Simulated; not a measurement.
# Phonon dispersion of PtTe

PtTe in the trigonal space group R3̄m; a = 3.964 Å and c = 19.831 Å. The plot shows phonons computed with PBEsol by linear response on a 3 × 3 × 3 mesh of wavevectors, at the computed lattice constants. The density of states is smoothed a little.

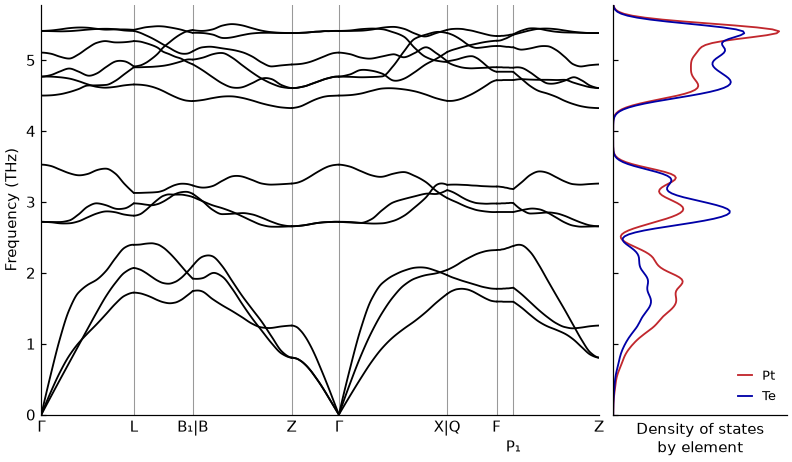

**What is the widest gap in the spectrum on these lines?** It runs from 3.53 to 4.32 THz, with six branches below it.

**How many atoms does the primitive cell hold, judging by the number of branches?** Four: there are 12 branches, three for each atom.

**Which of the acoustic branches coincide along a line from Γ?** Along Γ–Z, for example, the two lowest branches coincide: they are the transverse acoustic pair, which reaches 0.80 THz at Z.

**What is the highest frequency on the path, in THz and in meV?** 5.51 THz, which is 22.8 meV.

Pt has most of the kinetic energy under the gap (about 55 %), Te over it (about 55 %).

The run (DFPT phonons, PBEsol, TePt, 4 atoms, k-mesh 12×12×12, cutoff 420 eV, q-mesh 3×3×3) took 16 s on 1 × NVIDIA GB200 with 16 threads of Arm Neoverse V2, shared host.
